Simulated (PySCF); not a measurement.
**C₂H₂: core binding energies at several levels of theory**

Aim: compute the core binding energies of C₂H₂ (`C#C`) at several levels, and see how far they spread and what each costs.

Computed with PySCF 2.14.0, with density-fitted response routines of our own, on a single molecule in the gas phase. Atoms count from 0, in the outputs and in this text.

**Experimental background.**

From Zheng, Zhang, Jin, Southworth, Cheng, Phys. Chem. Chem. Phys. 2022, 24, 13587, for the gas: C1s binding energy of C0 291.14 eV.

The runs below are set against these values where they give the same quantity.

## (1) The starting structure

4 atoms, charge 0, multiplicity 1; geometry from: GFN2-xTB. The atoms were then displaced at random by about 0.01 Å, so the start is not that level's minimum.

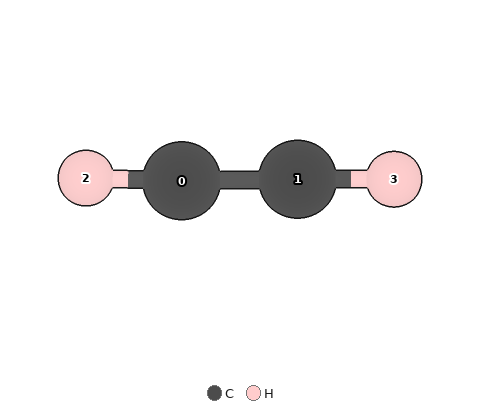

As it starts; carbon dark grey, hydrogen pink, atoms numbered.

## (2) Geometry optimisation at PBE0-D3(BJ)/def2-SVP

Job settings and geometry (Å):

```
{"job": {"xc": "PBE0", "basis": "def2-SVP", "d3": "d3bj", "grid": 1, "shake": 0.01, "kind": "geom"}, "charge": 0, "multiplicity": 1}
C      0.560020    -0.031130     0.581310
C     -0.540140     0.003330     0.054000
H      1.463810    -0.019620     1.026620
H     -1.445700     0.022050    -0.405390
```

The run is started by

```bash
$ OMP_NUM_THREADS=1 python probes_run.py task.json out
```

This one command runs all jobs of the session in turn.

Output:

```text
step   0  E = -77.16246025  max force = 0.081805
step   1  E = -77.16110104  max force = 0.054473
step   2  E = -77.16608622  max force = 0.019684
step   3  E = -77.16885610  max force = 0.012524
step   4  E = -77.16958125  max force = 0.001554
step   5  E = -77.16958943  max force = 0.000177
optimisation converged
```

Wall time 3.4 s (1 thread of Arm Neoverse N1, shared host); peak memory 0.25 GiB.

Along the way: (the energy doesn't fall at every step)

```
step  energy from step 0 (eV)  largest force component (eV/Å)
   0                   0.0000                          4.2066
   1                   0.0370                          2.8011
   2                  -0.0987                          1.0122
   3                  -0.1740                          0.6440
   4                  -0.1938                          0.0799
   5                  -0.1940                          0.0091
```

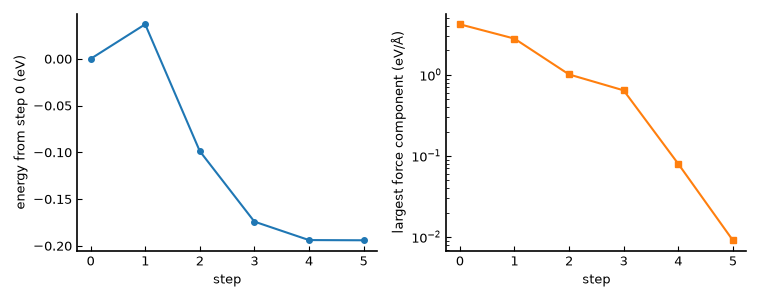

Energy and force, step by step.

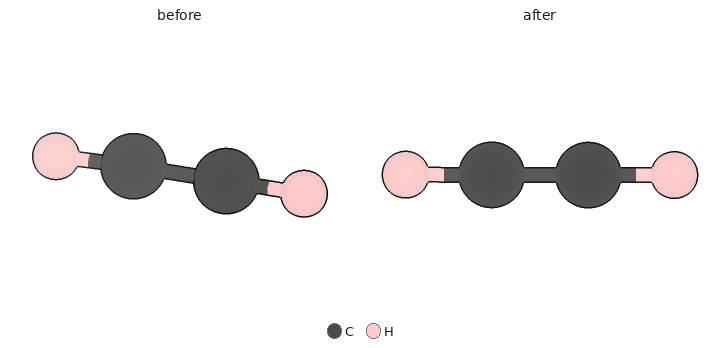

Before and after, at one scale.

Close pairs (by a distance rule), those that changed most:

```
 bond  before (Å)  after (Å)  change (Å)
C0–H2       1.008      1.075      +0.067
C1–H3       1.016      1.075      +0.059
C0–C1       1.220      1.208      -0.012
```

The final coordinates are the input of the step that follows.

```
                         at the end point           value
  point group (found at 0.08 Å tolerance)           Dinfh
rotational constants (GHz, main isotopes)  34.987, 34.987
                        dipole moment (D)            0.00
```

## (3) Core holes by ΔSCF: SCAN, X2C

Job settings and geometry (Å):

```
{"job": {"kind": "xps"}, "charge": 0, "multiplicity": 1}
C      0.494615     0.127844     0.648526
C     -0.475279    -0.138963    -0.021226
H      1.356731     0.364394     1.244960
H     -1.338044    -0.378613    -0.615710
```

Level: delta-SCF UKS SCAN, pcX-2 on the ionised atom, pcseg-1 elsewhere, spin-free X2C.

Output:

```text
ground state, core basis on atom 0 (C), 69 functions
  cycle   1  E = -77.28448591  |g| = 3.70e-01
  cycle   2  E = -77.27952347  |g| = 3.87e-01
  cycle   3  E = -77.32025685  |g| = 1.95e-02
  cycle   4  E = -77.32001912  |g| = 3.58e-02
  cycle   5  E = -77.32036322  |g| = 1.37e-03
  cycle   6  E = -77.32036376  |g| = 2.65e-04
  E(ground) = -77.32174174 Eh
hole in C 1s of atom 0
  cycle   1  E = -66.06662486  |g| = 1.50e+00
  cycle   2  E = -65.23160730  |g| = 1.85e+00
  cycle   3  E = -66.22576642  |g| = 9.18e-01
  cycle   4  E = -66.58354012  |g| = 2.43e-01
  cycle   5  E = -66.61563950  |g| = 4.03e-02
  cycle   6  E = -66.61700803  |g| = 1.41e-02
  cycle   7  E = -66.61754147  |g| = 9.50e-03
  cycle   8  E = -66.61790238  |g| = 5.62e-03
  cycle   9  E = -66.61797274  |g| = 1.31e-03
  cycle  10  E = -66.61797551  |g| = 3.47e-04
  E(ion) = -66.61825755 Eh   <S^2> = 0.8672   hole on atom = 1.000   binding energy = 291.257 eV
```

Run time: 1.7 s. Hardware: 1 thread of Arm Neoverse N1, shared host; peak memory 0.25 GiB.

The holes in one table. −ε is the ground-state orbital energy:

```
     hole  stands for             environment          ΔSCF (eV)  −ε (eV)   ⟨S²⟩  measured (eV)
C1s on C0      C0, C1  terminal alkyne carbon  291.26 (doubtful)    273.9  0.867         291.14
```

Measured: gas; Zheng, Zhang, Jin, Southworth, Cheng, Phys. Chem. Chem. Phys. 2022, 24, 13587.

Each hole run stands for the others of its class of like atoms.

Doubtful: the ion did not converge, its hole moved, or its ⟨S²⟩ is well above 0.75.

## (4) Core holes by ΔSCF: r2SCAN, X2C

The job, as its differences from that of step 3:

```diff
@@ -1,2 +1,2 @@
-{"job": {"kind": "xps"}, "charge": 0, "multiplicity": 1}
+{"job": {"kind": "xps", "xc": "r2SCAN"}, "charge": 0, "multiplicity": 1}
 C      0.494615     0.127844     0.648526
```

Method: delta-SCF UKS r2SCAN, pcX-2 on the ionised atom, pcseg-1 elsewhere, spin-free X2C.

Output:

```text
ground state, core basis on atom 0 (C), 69 functions
  cycle   1  E = -77.27956690  |g| = 3.57e-01
  cycle   2  E = -77.27417829  |g| = 3.81e-01
  cycle   3  E = -77.31163047  |g| = 6.99e-02
  cycle   4  E = -77.31244255  |g| = 4.23e-02
  cycle   5  E = -77.31292193  |g| = 1.47e-03
  cycle   6  E = -77.31292262  |g| = 1.06e-04
  E(ground) = -77.31311272 Eh
hole in C 1s of atom 0
  cycle   1  E = -66.06626002  |g| = 1.50e+00
  cycle   2  E = -65.20313259  |g| = 1.86e+00
  cycle   3  E = -66.22167390  |g| = 9.09e-01
  cycle   4  E = -66.57184122  |g| = 2.55e-01
  cycle   5  E = -66.60702926  |g| = 4.38e-02
  cycle   6  E = -66.60824544  |g| = 1.11e-02
  cycle   7  E = -66.60846793  |g| = 5.69e-03
  cycle   8  E = -66.60861804  |g| = 2.46e-03
  cycle   9  E = -66.60864735  |g| = 3.80e-04
  cycle  10  E = -66.60864769  |g| = 1.15e-04
  E(ion) = -66.60873959 Eh   <S^2> = 0.8260   hole on atom = 1.000   binding energy = 291.281 eV
```

Wall time 1.7 s (1 thread of Arm Neoverse N1, shared host); peak memory 0.25 GiB.

Binding energies by hole, beside the orbital energy of the ground state; the difference holds orbital relaxation and, for a density functional, its self-interaction error:

```
     hole  stands for             environment  ΔSCF (eV)  −ε (eV)   ⟨S²⟩  measured (eV)
C1s on C0      C0, C1  terminal alkyne carbon     291.28    273.5  0.826         291.14
```

Measured: gas; Zheng, Zhang, Jin, Southworth, Cheng, Phys. Chem. Chem. Phys. 2022, 24, 13587.

Each hole run stands for the others of its class of like atoms.

## (5) Core-electron binding energies: B3LYP, X2C

Job settings and geometry (Å):

```
{"job": {"kind": "xps", "xc": "B3LYP"}, "charge": 0, "multiplicity": 1}
C      0.494615     0.127844     0.648526
C     -0.475279    -0.138963    -0.021226
H      1.356731     0.364394     1.244960
H     -1.338044    -0.378613    -0.615710
```

Level: delta-SCF UKS B3LYP, pcX-2 on the ionised atom, pcseg-1 elsewhere, spin-free X2C.

Output:

```text
ground state, core basis on atom 0 (C), 69 functions
  cycle   1  E = -77.34625674  |g| = 3.21e-01
  cycle   2  E = -77.34670356  |g| = 3.10e-01
  cycle   3  E = -77.37193630  |g| = 5.08e-02
  cycle   4  E = -77.37216777  |g| = 4.00e-02
  cycle   5  E = -77.37258201  |g| = 1.75e-03
  cycle   6  E = -77.37258256  |g| = 5.77e-05
  E(ground) = -77.37261030 Eh
hole in C 1s of atom 0
  cycle   1  E = -66.12067133  |g| = 1.50e+00
  cycle   2  E = -65.36939914  |g| = 1.84e+00
  cycle   3  E = -66.42275333  |g| = 7.34e-01
  cycle   4  E = -66.63309918  |g| = 2.29e-01
  cycle   5  E = -66.66061465  |g| = 2.74e-02
  cycle   6  E = -66.66112180  |g| = 6.74e-03
  cycle   7  E = -66.66122949  |g| = 3.78e-03
  cycle   8  E = -66.66130174  |g| = 9.42e-04
  cycle   9  E = -66.66130491  |g| = 1.18e-04
  E(ion) = -66.66133505 Eh   <S^2> = 0.7881   hole on atom = 1.000   binding energy = 291.469 eV
```

Wall time 1.5 s (1 thread of Arm Neoverse N1, shared host); peak memory 0.26 GiB.

Binding energies by hole, beside the orbital energy of the ground state; the difference holds orbital relaxation and, for a density functional, its self-interaction error:

```
     hole  stands for             environment  ΔSCF (eV)  −ε (eV)   ⟨S²⟩  measured (eV)
C1s on C0      C0, C1  terminal alkyne carbon     291.47    277.3  0.788         291.14
```

Measured: gas; Zheng, Zhang, Jin, Southworth, Cheng, Phys. Chem. Chem. Phys. 2022, 24, 13587.

Each hole run stands for the others of its class of like atoms.

## (6) Core-electron binding energies: PBE0, X2C

Job settings and geometry (Å):

```
{"job": {"kind": "xps", "xc": "PBE0"}, "charge": 0, "multiplicity": 1}
C      0.494615     0.127844     0.648526
C     -0.475279    -0.138963    -0.021226
H      1.356731     0.364394     1.244960
H     -1.338044    -0.378613    -0.615710
```

Method: delta-SCF UKS PBE0, pcX-2 on the ionised atom, pcseg-1 elsewhere, spin-free X2C.

Output:

```text
ground state, core basis on atom 0 (C), 69 functions
  cycle   1  E = -77.24174799  |g| = 3.00e-01
  cycle   2  E = -77.24693454  |g| = 2.57e-01
  cycle   3  E = -77.26399890  |g| = 4.37e-02
  cycle   4  E = -77.26414804  |g| = 3.55e-02
  cycle   5  E = -77.26447231  |g| = 1.69e-03
  cycle   6  E = -77.26447360  |g| = 6.70e-05
  E(ground) = -77.26450716 Eh
hole in C 1s of atom 0
  cycle   1  E = -66.03315743  |g| = 1.50e+00
  cycle   2  E = -65.42455356  |g| = 1.73e+00
  cycle   3  E = -66.36464037  |g| = 6.88e-01
  cycle   4  E = -66.55339811  |g| = 2.00e-01
  cycle   5  E = -66.57428753  |g| = 2.16e-02
  cycle   6  E = -66.57473325  |g| = 7.84e-03
  cycle   7  E = -66.57492966  |g| = 5.00e-03
  cycle   8  E = -66.57508180  |g| = 1.31e-03
  cycle   9  E = -66.57508482  |g| = 1.97e-04
  E(ion) = -66.57511870 Eh   <S^2> = 0.8096   hole on atom = 1.000   binding energy = 290.873 eV
```

Wall time 1.4 s (1 thread of Arm Neoverse N1, shared host); peak memory 0.26 GiB.

The holes in one table. −ε is the ground-state orbital energy:

```
     hole  stands for             environment  ΔSCF (eV)  −ε (eV)   ⟨S²⟩  measured (eV)
C1s on C0      C0, C1  terminal alkyne carbon     290.87    278.6  0.810         291.14
```

Measured: gas; Zheng, Zhang, Jin, Southworth, Cheng, Phys. Chem. Chem. Phys. 2022, 24, 13587.

Each hole run stands for the others of its class of like atoms.

## (7) Core-electron binding energies: PBE, X2C

Job settings and geometry (Å):

```
{"job": {"kind": "xps", "xc": "PBE"}, "charge": 0, "multiplicity": 1}
C      0.494615     0.127844     0.648526
C     -0.475279    -0.138963    -0.021226
H      1.356731     0.364394     1.244960
H     -1.338044    -0.378613    -0.615710
```

Level: delta-SCF UKS PBE, pcX-2 on the ionised atom, pcseg-1 elsewhere, spin-free X2C.

Output:

```text
ground state, core basis on atom 0 (C), 69 functions
  cycle   1  E = -77.22016138  |g| = 3.94e-01
  cycle   2  E = -77.19539982  |g| = 4.86e-01
  cycle   3  E = -77.25877259  |g| = 8.98e-02
  cycle   4  E = -77.25963129  |g| = 6.78e-02
  cycle   5  E = -77.26083938  |g| = 2.55e-03
  cycle   6  E = -77.26084075  |g| = 1.15e-04
  E(ground) = -77.26088318 Eh
hole in C 1s of atom 0
  cycle   1  E = -66.04418741  |g| = 1.51e+00
  cycle   2  E = -64.90247798  |g| = 2.06e+00
  cycle   3  E = -66.10736570  |g| = 1.02e+00
  cycle   4  E = -66.53424512  |g| = 2.99e-01
  cycle   5  E = -66.58228735  |g| = 6.48e-02
  cycle   6  E = -66.58442879  |g| = 1.41e-02
  cycle   7  E = -66.58454669  |g| = 2.28e-03
  cycle   8  E = -66.58456195  |g| = 9.88e-04
  cycle   9  E = -66.58456534  |g| = 6.22e-04
  cycle  10  E = -66.58456577  |g| = 7.11e-05
  E(ion) = -66.58460926 Eh   <S^2> = 0.7850   hole on atom = 1.000   binding energy = 290.516 eV
```

Wall time 1.1 s (1 thread of Arm Neoverse N1, shared host); peak memory 0.26 GiB.

The holes in one table. −ε is the ground-state orbital energy:

```
     hole  stands for             environment  ΔSCF (eV)  −ε (eV)   ⟨S²⟩  measured (eV)
C1s on C0      C0, C1  terminal alkyne carbon     290.52    269.3  0.785         291.14
```

Measured: gas; Zheng, Zhang, Jin, Southworth, Cheng, Phys. Chem. Chem. Phys. 2022, 24, 13587.

Each hole run stands for the others of its class of like atoms.

## (8) Core-electron binding energies: TPSS, X2C

Job settings and geometry (Å):

```
{"job": {"kind": "xps", "xc": "TPSS"}, "charge": 0, "multiplicity": 1}
C      0.494615     0.127844     0.648526
C     -0.475279    -0.138963    -0.021226
H      1.356731     0.364394     1.244960
H     -1.338044    -0.378613    -0.615710
```

With the program's defaults for keys left out, this is: delta-SCF UKS TPSS, pcX-2 on the ionised atom, pcseg-1 elsewhere, spin-free X2C.

Output:

```text
ground state, core basis on atom 0 (C), 69 functions
  cycle   1  E = -77.34451050  |g| = 3.79e-01
  cycle   2  E = -77.33097438  |g| = 4.30e-01
  cycle   3  E = -77.38055900  |g| = 7.09e-02
  cycle   4  E = -77.38097806  |g| = 5.77e-02
  cycle   5  E = -77.38186314  |g| = 2.07e-03
  cycle   6  E = -77.38186290  |g| = 8.88e-05
  E(ground) = -77.38188351 Eh
hole in C 1s of atom 0
  cycle   1  E = -66.13413430  |g| = 1.51e+00
  cycle   2  E = -65.10621111  |g| = 2.00e+00
  cycle   3  E = -66.27012987  |g| = 9.43e-01
  cycle   4  E = -66.62804724  |g| = 3.03e-01
  cycle   5  E = -66.67799414  |g| = 5.26e-02
  cycle   6  E = -66.67952578  |g| = 1.06e-02
  cycle   7  E = -66.67964832  |g| = 3.52e-03
  cycle   8  E = -66.67969845  |g| = 1.28e-03
  cycle   9  E = -66.67970570  |g| = 4.60e-04
  E(ion) = -66.67969119 Eh   <S^2> = 0.7948   hole on atom = 1.000   binding energy = 291.221 eV
```

Wall time 1.8 s (1 thread of Arm Neoverse N1, shared host); peak memory 0.26 GiB.

Binding energies by hole, beside the orbital energy of the ground state; the difference holds orbital relaxation and, for a density functional, its self-interaction error:

```
     hole  stands for             environment  ΔSCF (eV)  −ε (eV)   ⟨S²⟩  measured (eV)
C1s on C0      C0, C1  terminal alkyne carbon     291.22    272.1  0.795         291.14
```

Measured: gas; Zheng, Zhang, Jin, Southworth, Cheng, Phys. Chem. Chem. Phys. 2022, 24, 13587.

Each hole run stands for the others of its class of like atoms.

## (9) X-ray photoelectron lines: HF, X2C

Job settings and geometry (Å):

```
{"job": {"kind": "xps", "xc": "HF"}, "charge": 0, "multiplicity": 1}
C      0.494615     0.127844     0.648526
C     -0.475279    -0.138963    -0.021226
H      1.356731     0.364394     1.244960
H     -1.338044    -0.378613    -0.615710
```

Method: delta-SCF UKS HF, pcX-2 on the ionised atom, pcseg-1 elsewhere, spin-free X2C.

Output:

```text
ground state, core basis on atom 0 (C), 69 functions
  cycle   1  E = -76.83328600  |g| = 2.45e-01
  cycle   2  E = -76.85429326  |g| = 5.76e-02
  cycle   3  E = -76.85564421  |g| = 1.77e-02
  cycle   4  E = -76.85571875  |g| = 8.25e-03
  cycle   5  E = -76.85573578  |g| = 6.97e-04
  cycle   6  E = -76.85573598  |g| = 1.97e-04
  E(ground) = -76.85573598 Eh
hole in C 1s of atom 0
  cycle   1  E = -65.60809875  |g| = 1.48e+00
  cycle   2  E = -65.84708197  |g| = 9.34e-01
  cycle   3  E = -66.13528461  |g| = 2.05e-01
  cycle   4  E = -66.15354845  |g| = 4.64e-02
  cycle   5  E = -66.15562726  |g| = 2.81e-02
  cycle   6  E = -66.15841254  |g| = 2.59e-02
  cycle   7  E = -66.16425006  |g| = 2.17e-02
  cycle   8  E = -66.16811323  |g| = 1.78e-02
  cycle   9  E = -66.16823131  |g| = 1.28e-02
  cycle  10  E = -66.16896007  |g| = 3.99e-03
  cycle  11  E = -66.16903667  |g| = 3.96e-04
  cycle  12  E = -66.16903688  |g| = 6.12e-05
  E(ion) = -66.16903688 Eh   <S^2> = 1.2388   hole on atom = 1.000   binding energy = 290.800 eV
```

It took 0.61 s on 1 thread of Arm Neoverse N1, shared host; peak memory 0.26 GiB.

The holes in one table. −ε is the ground-state orbital energy:

```
     hole  stands for             environment          ΔSCF (eV)  −ε (eV)   ⟨S²⟩  measured (eV)
C1s on C0      C0, C1  terminal alkyne carbon  290.80 (doubtful)    306.1  1.239         291.14
```

Measured: gas; Zheng, Zhang, Jin, Southworth, Cheng, Phys. Chem. Chem. Phys. 2022, 24, 13587.

Each hole run stands for the others of its class of like atoms.

Doubtful: the ion did not converge, its hole moved, or its ⟨S²⟩ is well above 0.75.

## (10) Core-electron binding energies: CAM-B3LYP, X2C

Job settings and geometry (Å):

```
{"job": {"kind": "xps", "xc": "CAM-B3LYP"}, "charge": 0, "multiplicity": 1}
C      0.494615     0.127844     0.648526
C     -0.475279    -0.138963    -0.021226
H      1.356731     0.364394     1.244960
H     -1.338044    -0.378613    -0.615710
```

With the program's defaults for keys left out, this is: delta-SCF UKS CAM-B3LYP, pcX-2 on the ionised atom, pcseg-1 elsewhere, spin-free X2C.

Output:

```text
ground state, core basis on atom 0 (C), 69 functions
  cycle   1  E = -77.30483522  |g| = 2.56e-01
  cycle   2  E = -77.31524966  |g| = 1.62e-01
  cycle   3  E = -77.32153319  |g| = 3.21e-02
  cycle   4  E = -77.32163960  |g| = 2.41e-02
  cycle   5  E = -77.32177939  |g| = 2.14e-03
  cycle   6  E = -77.32178084  |g| = 9.49e-05
  E(ground) = -77.32180576 Eh
hole in C 1s of atom 0
  cycle   1  E = -66.07291016  |g| = 1.50e+00
  cycle   2  E = -65.72384436  |g| = 1.58e+00
  cycle   3  E = -66.51125699  |g| = 4.91e-01
  cycle   4  E = -66.60466421  |g| = 1.29e-01
  cycle   5  E = -66.61280335  |g| = 1.17e-02
  cycle   6  E = -66.61306092  |g| = 7.17e-03
  cycle   7  E = -66.61327792  |g| = 4.53e-03
  cycle   8  E = -66.61339954  |g| = 2.49e-03
  cycle   9  E = -66.61340155  |g| = 8.80e-04
  cycle  10  E = -66.61340205  |g| = 1.06e-04
  E(ion) = -66.61343077 Eh   <S^2> = 0.7941   hole on atom = 1.000   binding energy = 291.390 eV
```

Run time: 1.8 s. Hardware: 1 thread of Arm Neoverse N1, shared host; peak memory 0.26 GiB.

The holes in one table. −ε is the ground-state orbital energy:

```
     hole  stands for             environment  ΔSCF (eV)  −ε (eV)   ⟨S²⟩  measured (eV)
C1s on C0      C0, C1  terminal alkyne carbon     291.39    279.2  0.794         291.14
```

Measured: gas; Zheng, Zhang, Jin, Southworth, Cheng, Phys. Chem. Chem. Phys. 2022, 24, 13587.

Each hole run stands for the others of its class of like atoms.

## (11) Core holes by ΔSCF: SCAN, X2C

Job settings and geometry (Å):

```
{"job": {"kind": "xps", "basis": "pcX-1"}, "charge": 0, "multiplicity": 1}
C      0.494615     0.127844     0.648526
C     -0.475279    -0.138963    -0.021226
H      1.356731     0.364394     1.244960
H     -1.338044    -0.378613    -0.615710
```

Method: delta-SCF UKS SCAN, pcX-1 on the ionised atom, pcseg-1 elsewhere, spin-free X2C.

Output:

```text
ground state, core basis on atom 0 (C), 48 functions
  cycle   1  E = -77.26704260  |g| = 3.46e-01
  cycle   2  E = -77.26680542  |g| = 3.43e-01
  cycle   3  E = -77.29876691  |g| = 9.16e-03
  cycle   4  E = -77.29875635  |g| = 1.02e-02
  cycle   5  E = -77.29878150  |g| = 3.75e-03
  cycle   6  E = -77.29878446  |g| = 1.64e-04
  E(ground) = -77.30008887 Eh
hole in C 1s of atom 0
  cycle   1  E = -66.04866768  |g| = 1.49e+00
  cycle   2  E = -65.22404396  |g| = 1.82e+00
  cycle   3  E = -66.18181493  |g| = 9.37e-01
  cycle   4  E = -66.56266348  |g| = 2.26e-01
  cycle   5  E = -66.59111285  |g| = 3.78e-02
  cycle   6  E = -66.59238614  |g| = 1.31e-02
  cycle   7  E = -66.59288475  |g| = 8.95e-03
  cycle   8  E = -66.59323491  |g| = 5.13e-03
  cycle   9  E = -66.59327539  |g| = 1.05e-03
  cycle  10  E = -66.59327823  |g| = 2.76e-04
  E(ion) = -66.59361098 Eh   <S^2> = 0.8613   hole on atom = 1.000   binding energy = 291.338 eV
```

It took 1.2 s on 1 thread of Arm Neoverse N1, shared host; peak memory 0.26 GiB.

The holes in one table. −ε is the ground-state orbital energy:

```
     hole  stands for             environment          ΔSCF (eV)  −ε (eV)   ⟨S²⟩  measured (eV)
C1s on C0      C0, C1  terminal alkyne carbon  291.34 (doubtful)    273.7  0.861         291.14
```

Measured: gas; Zheng, Zhang, Jin, Southworth, Cheng, Phys. Chem. Chem. Phys. 2022, 24, 13587.

Each hole run stands for the others of its class of like atoms.

Doubtful: the ion did not converge, its hole moved, or its ⟨S²⟩ is well above 0.75.

## (12) Core-electron binding energies: SCAN, X2C

Job settings and geometry (Å):

```
{"job": {"kind": "xps", "basis": "cc-pCVTZ"}, "charge": 0, "multiplicity": 1}
C      0.494615     0.127844     0.648526
C     -0.475279    -0.138963    -0.021226
H      1.356731     0.364394     1.244960
H     -1.338044    -0.378613    -0.615710
```

Level: delta-SCF UKS SCAN, cc-pCVTZ on the ionised atom, pcseg-1 elsewhere, spin-free X2C.

Output:

```text
ground state, core basis on atom 0 (C), 67 functions
  cycle   1  E = -77.28302673  |g| = 3.70e-01
  cycle   2  E = -77.27830542  |g| = 3.85e-01
  cycle   3  E = -77.31866662  |g| = 2.79e-02
  cycle   4  E = -77.31826656  |g| = 4.84e-02
  cycle   5  E = -77.31889043  |g| = 1.47e-03
  cycle   6  E = -77.31889111  |g| = 2.68e-04
  E(ground) = -77.32027630 Eh
hole in C 1s of atom 0
  cycle   1  E = -66.06675471  |g| = 1.49e+00
  cycle   2  E = -65.23728021  |g| = 1.83e+00
  cycle   3  E = -66.21016704  |g| = 9.31e-01
  cycle   4  E = -66.58314209  |g| = 2.29e-01
  cycle   5  E = -66.61239678  |g| = 3.89e-02
  cycle   6  E = -66.61370733  |g| = 1.39e-02
  cycle   7  E = -66.61425972  |g| = 9.30e-03
  cycle   8  E = -66.61462405  |g| = 5.57e-03
  cycle   9  E = -66.61469104  |g| = 1.25e-03
  cycle  10  E = -66.61469410  |g| = 3.26e-04
  E(ion) = -66.61484404 Eh   <S^2> = 0.8671   hole on atom = 1.000   binding energy = 291.310 eV
```

It took 1.6 s on 1 thread of Arm Neoverse N1, shared host; peak memory 0.26 GiB.

The holes in one table. −ε is the ground-state orbital energy:

```
     hole  stands for             environment          ΔSCF (eV)  −ε (eV)   ⟨S²⟩  measured (eV)
C1s on C0      C0, C1  terminal alkyne carbon  291.31 (doubtful)    273.8  0.867         291.14
```

Measured: gas; Zheng, Zhang, Jin, Southworth, Cheng, Phys. Chem. Chem. Phys. 2022, 24, 13587.

Each hole run stands for the others of its class of like atoms.

Doubtful: the ion did not converge, its hole moved, or its ⟨S²⟩ is well above 0.75.

[end of part 1 of 2]
